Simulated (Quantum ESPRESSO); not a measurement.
# LaInPt seen along its three axes

LaInPt in the hexagonal space group P6̄2m; a = 7.635 Å and c = 4.116 Å. The picture shows the structure after relaxing cell and atoms with PBEsol in Quantum ESPRESSO.

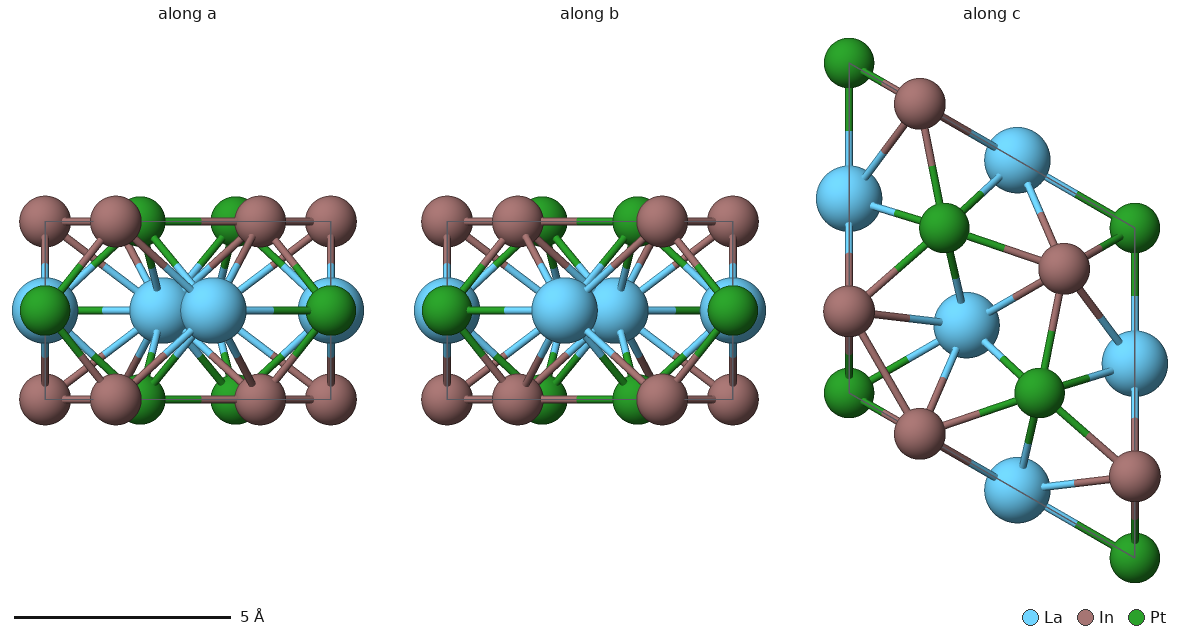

Down c the outline of the cell is a rhombus with angles of 60° and 120°, 7.63 Å on a side. The other two views show the cell's height c = 4.12 Å.

Atoms that lie behind one another merge in such a view: the 23 balls drawn show at 16 places down a, 16 places down b and 16 places down c.

Measured cost: 13 min on 4 MPI ranks of Intel Xeon Platinum 8488C (Sapphire Rapids), shared host (Quantum ESPRESSO's pw.x, cell relaxation, PBEsol, LaInPt, 9 atoms, k-mesh 3×3×6, cutoff 612.3 eV).

[This study's Quantum ESPRESSO runs used version 7.5.]
